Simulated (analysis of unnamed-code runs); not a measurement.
# Configuration coordinates: V_F in BaF₂

An F vacancy (V_F) in BaF₂ (Fm3̄m), neutral, in a supercell of 135 atoms. The excited state was held by fixing the occupations (ΔSCF, PBE). Points are runs on the straight line between the two relaxed structures, lines harmonic fits. The two panels have one scale, with a break between them.

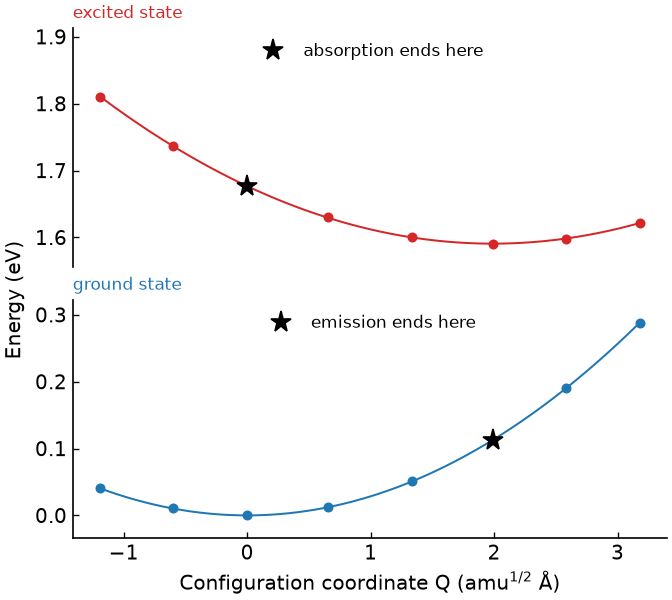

The two minima lie 1.99 amu¹ᐟ² Å apart, and the upper one is 1.59 eV higher. Absorption, straight up from the ground state's minimum, takes 1.68 eV and emission gives back 1.48 eV, so the Stokes shift is 0.20 eV. The zero-phonon line between the minima is at 1.59 eV. The curvatures amount to vibrations of 15 meV below and 13 meV above; with the relaxation energies of 0.11 and 0.09 eV this gives Huang–Rhys factors of 7.3 and 6.4. One effective coordinate stands for all vibrations here.

Values given without a source come from calculations.

Measured cost of this study's runs, whether or not they are used above, all on 4 threads of Arm Neoverse V1, shared host:

| run | level | formula | atoms | k-mesh | cutoff | runs | wall time |
| --- | --- | --- | --- | --- | --- | --- | --- |
| SCF | PBE | BaF2 | 3 | 8×8×8 | 420 eV | 1 | 0.61 s |
| SCF | PBE | BaF2 | 135 | 1×1×1 | 420 eV | 1 | 53 s |
| relaxation of atoms | PBE | BaF2 | 135 | 1×1×1 | 420 eV | 2 | 94 s to 3.9 min each |
| relaxation of atoms | PBE, spin-polarised | Ba45F89 | 134 | 1×1×1 | 420 eV | 1 | 12 min |
| write-host-input (post-processing) | PBE | BaF2 | 3 | – | – | 2 | 0.24 to 0.65 s each |
| relaxation of atoms | PBE | BaF2 | 3 | 3×3×5 | 420 eV | 1 | 0.84 s |
| SCF and fields at the nuclei, from a saved state | PBE, spin-polarised | Ba45F89 | 134 | 1×1×1 | 420 eV | 1 | 2.5 min |
| SCF and bands | PBE | BaF2 | 3 | 3×3×5 | 420 eV | 1 | 3.4 s |
| place-levels (post-processing) | PBE | Ba45F89 | 134 | – | – | 1 | 0.13 s |
| SCF, from a saved state | PBE, spin-polarised | Ba45F89 | 134 | 1×1×1 | 420 eV | 18 | 55 s to 6.6 min each |
| relaxation of atoms, from a saved state | PBE, spin-polarised | Ba45F89 | 134 | 1×1×1 | 420 eV | 1 | 15 min |

Each time is that of one step. Some steps read the files of earlier runs, which need not all be listed here.
